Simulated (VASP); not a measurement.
# ZrS2: quasiparticle gap under strain

How does the quasiparticle gap of ZrS2 follow strain, and does the starting functional get the slope right? The cell is of the CdI2 type, one of the forms listed for this formula. The start is a cell from a database of measured crystal structures.

Main program and level: VASP 6.6.1; PBE; plane waves and PAW (Zr_sv, S), in the first sound run; inputs show where later runs differ.

**1. Starting point**

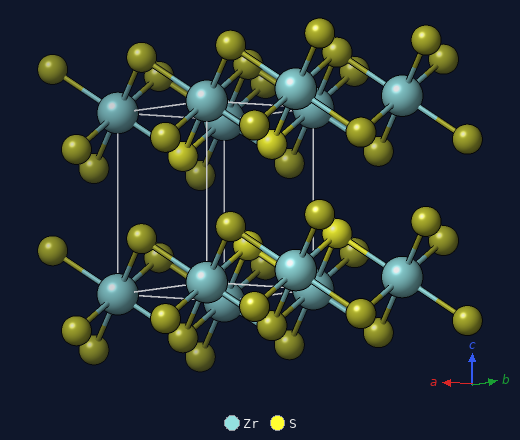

Start, viewed from a free direction; zirconium light teal, sulfur yellow. 1×2×1 cells are drawn. Some periodic images of atoms are drawn too.

Structure file:

```xyz
3
Lattice="3.6300 0.0000 0.0000 -1.8150 3.1437 0.0000 0.0000 0.0000 5.8500" Properties=species:S:1:pos:R:3 pbc="T T T"
Zr    0.0000    0.0000    0.0000
S     1.8150    1.0479    4.3922
S     0.0000    2.0958    1.4578
```

**2. Relaxation**

The atoms are relaxed first inside the given cell, which is kept (ISIF = 2), since band edges depend on the positions.

File INCAR:

```
SYSTEM = ZrS2
PREC = Accurate
ENCUT = 400
EDIFF = 1E-06
NELM = 100
ISMEAR = 0
SIGMA = 0.05
LREAL = .FALSE.
ALGO = Normal
GGA = PE
NBANDS = 18
LASPH = .TRUE.
LWAVE = .FALSE.
LCHARG = .FALSE.
KPAR = 8
IBRION = 2
NSW = 60
ISIF = 2
EDIFFG = -0.01
```

File POSCAR:

```
ZrS2
1.0
    3.6299990406      0.0000000000      0.0000000000
   -1.8149995203      3.1436713848      0.0000000000
    0.0000000000      0.0000000000      5.8500000000
Zr S
1 2
Direct
    0.0000000000      0.0000000000      0.0000000000
    0.6666666667      0.3333333333      0.7508000000
    0.3333333333      0.6666666667      0.2492000000
```

File KPOINTS:

```
Automatic mesh
0
Gamma
7 7 4
0 0 0
```

PAW data sets: Zr_sv and S (PBE family, release 64).

On the command line:

```sh
mpirun -np 8 vasp_std
```

Log:

```text
[banner, memory and clock lines left out]
running    8 mpi-ranks, on    1 nodes
 distrk:  each k-point on    1 cores,    8 groups
 distr:  one band on    1 cores,    1 groups

 POSCAR found type information on POSCAR ZrS
 POSCAR found :  2 types and       3 ions
|                                                                             |
|           W    W    AA    RRRRR   N    N  II  N    N   GGGG   !!!           |
|           W    W   A  A   R    R  NN   N  II  NN   N  G    G  !!!           |
|           W    W  A    A  R    R  N N  N  II  N N  N  G       !!!           |
|           W WW W  AAAAAA  RRRRR   N  N N  II  N  N N  G  GGG   !            |
|           WW  WW  A    A  R   R   N   NN  II  N   NN  G    G                |
|           W    W  A    A  R    R  N    N  II  N    N   GGGG   !!!           |
|                                                                             |
|     For optimal performance we recommend to set                             |
|       NCORE = 2 up to number-of-cores-per-socket                            |
|     NCORE specifies how many cores store one orbital (NPAR=cpu/NCORE).      |
|     This setting can greatly improve the performance of VASP for DFT.       |
|     The default, NCORE=1 might be grossly inefficient on modern             |
|     multi-core architectures or massively parallel machines. Do your        |
|     Unfortunately you need to use the default for GW and RPA                |
|     calculations (for HF NCORE is supported but not extensively tested      |
|     yet).                                                                   |
|                                                                             |

 LDA part: xc-table for (Slater+PW92), standard interpolation
 POSCAR, INCAR and KPOINTS ok, starting setup
 FFT: planning ... GRIDC
 FFT: planning ... GRID_SOFT
 FFT: planning ... GRID
 WAVECAR not read
 entering main loop
       N       E                     dE             d eps       ncg     rms          rms(c)
DAV:   1     0.143821527668E+03    0.14382E+03   -0.10586E+04  1016   0.102E+03
DAV:   2    -0.155029203686E+02   -0.15932E+03   -0.15558E+03  1322   0.262E+02
DAV:   3    -0.233165696053E+02   -0.78136E+01   -0.77828E+01  1710   0.542E+01
DAV:   4    -0.234179643123E+02   -0.10139E+00   -0.10130E+00  1384   0.611E+00
DAV:   5    -0.234215034966E+02   -0.35392E-02   -0.35385E-02  1546   0.856E-01    0.165E+01
DAV:   6    -0.214328200437E+02    0.19887E+01   -0.64100E+00  1142   0.145E+01    0.805E+00
DAV:   7    -0.213750538444E+02    0.57766E-01   -0.59384E-01  1480   0.424E+00    0.394E+00
DAV:   8    -0.213814054890E+02   -0.63516E-02   -0.87368E-02  1264   0.183E+00    0.720E-01
DAV:   9    -0.213812976335E+02    0.10786E-03   -0.11636E-02  1218   0.690E-01    0.522E-01
DAV:  10    -0.213816098205E+02   -0.31219E-03   -0.22798E-03  1250   0.347E-01    0.281E-01
DAV:  11    -0.213815369359E+02    0.72885E-04   -0.23997E-04  1228   0.109E-01    0.560E-02
DAV:  12    -0.213815613706E+02   -0.24435E-04   -0.87156E-05  1150   0.565E-02    0.403E-02
DAV:  13    -0.213815593010E+02    0.20696E-05   -0.66323E-06  1248   0.136E-02    0.160E-02
DAV:  14    -0.213815593682E+02   -0.67291E-07   -0.91560E-07   946   0.531E-03
   1 F= -.21381559E+02 E0= -.21381559E+02  d E =-.213816E+02
 curvature:   0.00 expect dE= 0.000E+00 dE for cont linesearch  0.000E+00
 trial: gam= 0.00000 g(F)=  0.937E-03 g(S)=  0.000E+00 ort = 0.000E+00 (trialstep = 0.100E+01)
 search vector abs. value=  0.937E-03
 bond charge predicted
       N       E                     dE             d eps       ncg     rms          rms(c)
DAV:   1    -0.213820954076E+02   -0.53611E-03   -0.49077E-02  1018   0.960E-01    0.150E-01
DAV:   2    -0.213822233552E+02   -0.12795E-03   -0.17822E-03  1164   0.232E-01    0.663E-02
DAV:   3    -0.213822198830E+02    0.34722E-05   -0.31278E-05  1646   0.336E-02    0.405E-02
DAV:   4    -0.213822179538E+02    0.19293E-05   -0.22152E-05  1156   0.249E-02    0.692E-03
DAV:   5    -0.213822175548E+02    0.39897E-06   -0.30022E-06  1102   0.987E-03
   2 F= -.21382218E+02 E0= -.21382218E+02  d E =-.658187E-03
 trial-energy change:   -0.000658  1 .order   -0.000661   -0.000937   -0.000385
 step:   1.6967(harm=  1.6967)  dis= 0.00807  next Energy=   -21.382354 (dE=-0.795E-03)
 bond charge predicted
       N       E                     dE             d eps       ncg     rms          rms(c)
DAV:   1    -0.213822947141E+02   -0.76760E-04   -0.24009E-02  1014   0.671E-01    0.107E-01
DAV:   2    -0.213823578198E+02   -0.63106E-04   -0.87965E-04  1174   0.163E-01    0.470E-02
DAV:   3    -0.213823559979E+02    0.18219E-05   -0.15235E-05  1640   0.234E-02    0.287E-02
DAV:   4    -0.213823548289E+02    0.11690E-05   -0.10972E-05  1174   0.175E-02    0.492E-03
DAV:   5    -0.213823546384E+02    0.19049E-06   -0.14113E-06   820   0.689E-03
   3 F= -.21382355E+02 E0= -.21382355E+02  d E =-.795270E-03
 curvature:  -0.85 expect dE=-0.252E-07 dE for cont linesearch -0.252E-07
 trial: gam=-0.00560 g(F)=  0.297E-07 g(S)=  0.000E+00 ort = 0.528E-05 (trialstep = 0.114E+01)
 search vector abs. value=  0.101E-09
 reached required accuracy - stopping structural energy minimisation
```

Elapsed: 11 s, on 8 MPI ranks of Intel Xeon Platinum 8488C (Sapphire Rapids), shared host; peak memory 1.4 GiB.

The logs omit lines about the potential files and the build; timing stands in the text.

OUTCAR, selected parts (step 2):

```text
ion  position               nearest neighbor table
   1  0.000  0.000  0.000-   2 2.55   3 2.55   3 2.55   2 2.55   2 2.55   3 2.55
   2  0.667  0.333  0.751-   1 2.55   1 2.55   1 2.55
   3  0.333  0.667  0.249-   1 2.55   1 2.55   1 2.55

  LATTYP: Found a hexagonal cell.
 ALAT       =     3.6299990406
 C/A-ratio  =     1.6115706739

 Subroutine GETGRP returns: Found 12 space group operations
 (whereof 12 operations were pure point group operations)

The static configuration has the point symmetry D_3d.

 Found     28 irreducible k-points:

   k-points           NKPTS =     28   k-points in BZ     NKDIM =     28   number of bands    NBANDS=     18

   dimension x,y,z NGX =    24 NGY =   24 NGZ =   40
   dimension x,y,z NGXF=    48 NGYF=   48 NGZF=   80

   ENCUT  =  400.0 eV  29.40 Ry    5.42 a.u.   5.92  5.92  9.54*2*pi/ulx,y,z

   NELECT =      24.0000    total number of electrons

 k-points in reciprocal lattice and weights: Automatic mesh
   0.00000000  0.00000000  0.00000000       0.005
   0.14285714  0.00000000  0.00000000       0.031
   0.28571429  0.00000000  0.00000000       0.031
   0.42857143  0.00000000  0.00000000       0.031
   0.14285714  0.14285714  0.00000000       0.031
   0.28571429  0.14285714  0.00000000       0.061
   0.42857143  0.14285714  0.00000000       0.031
   0.28571429  0.28571429  0.00000000       0.031
   0.00000000  0.00000000  0.25000000       0.010
[...]
0.42857143  0.14285714  0.50000000       0.031
   0.28571429  0.28571429  0.50000000       0.031

 average (electrostatic) potential at core
       1 -79.0290       2 -85.6343       3 -85.6343

 E-fermi :   5.1421

 k-point     1 :       0.0000    0.0000    0.0000
  band No.  band energies     occupation
    ...
      8       2.1086      2.00000
      9       2.1086      2.00000
     10       4.8069      2.00000
     11       4.8069      2.00000
     12       4.9055      2.00000
     13       6.4599      0.00000
     14       6.4599      0.00000
     15       7.1259      0.00000
     16       9.7302      0.00000
     17       9.7302      0.00000
    ...

 k-point     2 :       0.1429    0.0000    0.0000
  band No.  band energies     occupation
    ...
      8       1.9121      2.00000
      9       2.2283      2.00000
     10       3.6139      2.00000
     11       4.3036      2.00000
     12       4.8485      2.00000
     13       6.4906      0.00000
     14       7.0415      0.00000
     15       7.3808      0.00000
     16       9.4530      0.00000
     17       9.7302      0.00000
    ...

 k-point     3 :       0.2857    0.0000    0.0000
  band No.  band energies     occupation
    ...
      8       1.7333      2.00000
      9       2.0403      2.00000
     10       2.4096      2.00000
     11       3.7676      2.00000
     12       4.1182      2.00000
     13       6.1667      0.00000
     14       7.7412      0.00000
     15       8.0086      0.00000
     16      10.0799      0.00000
     17      10.0972      0.00000
    ...

  Total        1.1650554      1.1650554      0.8268585      0.0000000     -0.0000000     -0.0000000
  in kB       27.9613184     27.9613184     19.8445961      0.0000000     -0.0000000     -0.0000000
  external PRESSURE =      25.2557443 kB  Pullay stress =       0.0000000 kB

  energy-cutoff  :      400.00
  volume of cell :       66.76
      direct lattice vectors                 reciprocal lattice vectors
     3.629999041  0.000000000  0.000000000     0.275482166  0.159049703  0.000000000
    -1.814999520  3.143671385  0.000000000     0.000000000  0.318099406  0.000000000
     0.000000000  0.000000000  5.850000000     0.000000000  0.000000000  0.170940171

 POSITION                                       TOTAL-FORCE (eV/Angst)
 -----------------------------------------------------------------------------------
     -0.00000      0.00000      0.00000        -0.000000     -0.000000     -0.000000
      1.81500      1.04789      4.38411         0.000000     -0.000000     -0.000555
     -0.00000      2.09578      1.46589        -0.000000      0.000000      0.000555
 -----------------------------------------------------------------------------------
    total drift:                               -0.000000     -0.000000      0.000000

  FREE ENERGIE OF THE ION-ELECTRON SYSTEM (eV)
  ---------------------------------------------------
  free  energy   TOTEN  =       -21.3823546384 eV

  energy  without entropy=      -21.3823546384  energy(sigma->0) =      -21.38235464

 reached required accuracy - stopping structural energy minimisation

[... 3 further parts left out ...]
```

CONTCAR:

```
ZrS2
   1.00000000000000
     3.6299990406000000    0.0000000000000000    0.0000000000000000
    -1.8149995203000000    3.1436713848000002    0.0000000000000000
     0.0000000000000000    0.0000000000000000    5.8499999999999996
  Zr              S
     1     2
Direct
     0.0000000000000000    0.0000000000000000    0.0000000000000000
     0.6666666667000030    0.3333333332999970    0.7494213467530659
     0.3333333332999970    0.6666666667000030    0.2505786532469340
```

The run keeps the 12 symmetry operations of its start, so it cannot find a distortion of lower symmetry.

Relaxation path:

| step | energy less that of the first step (eV) | largest force (eV/Å) |
| --- | --- | --- |
| 1 | 0.0000 | 0.0985 |
| 2 | -0.0007 | 0.0405 |
| 3 | -0.0008 | 0.0006 |

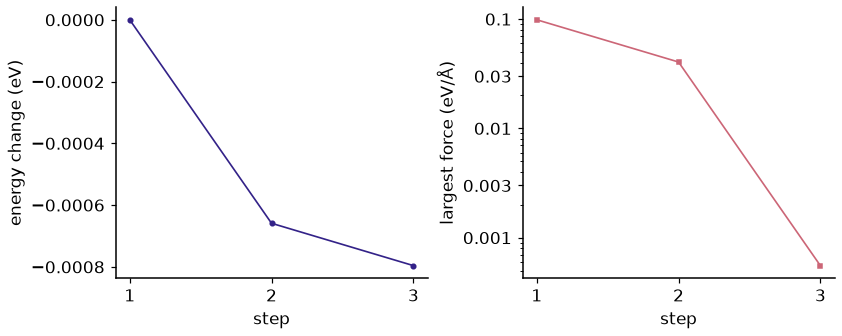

Energy and largest force along the relaxation.

Final coordinates:

```xyz
3
Lattice="3.6300 0.0000 0.0000 -1.8150 3.1437 0.0000 0.0000 0.0000 5.8500" Properties=species:S:1:pos:R:3 pbc="T T T"
Zr    0.0000    0.0000    0.0000
S     1.8150    1.0479    4.3841
S     0.0000    2.0958    1.4659
```

Numbers from this step:

* free energy (TOTEN): -21.38 eV
* Fermi energy: 5.142 eV
* pressure: 2.526 GPa

At PBE, with these data sets, the largest force is down to 5.5e-4 eV/Å.

[end of part 1 of 5]

[Lines on the potential files, build, host, timing and source positions are cut from VASP's logs without a mark.]

[Logs are printed without paths, hosts, clocks, repeated set-up lines and the standing remarks that a program may print on its own settings, such as how far it seeks lower states.]

[Hosts, paths, dates, database ids (printed as entryN), source tags and the programs' standing remarks are cut or masked in the printed files.]

[Pressures printed for these runs are not shown converged in the cutoff: they can be off by several GPa and have the wrong sign.]

[In band tables of VASP the shares of atoms and orbitals are scaled to a sum of 1 inside the atoms' spheres.]
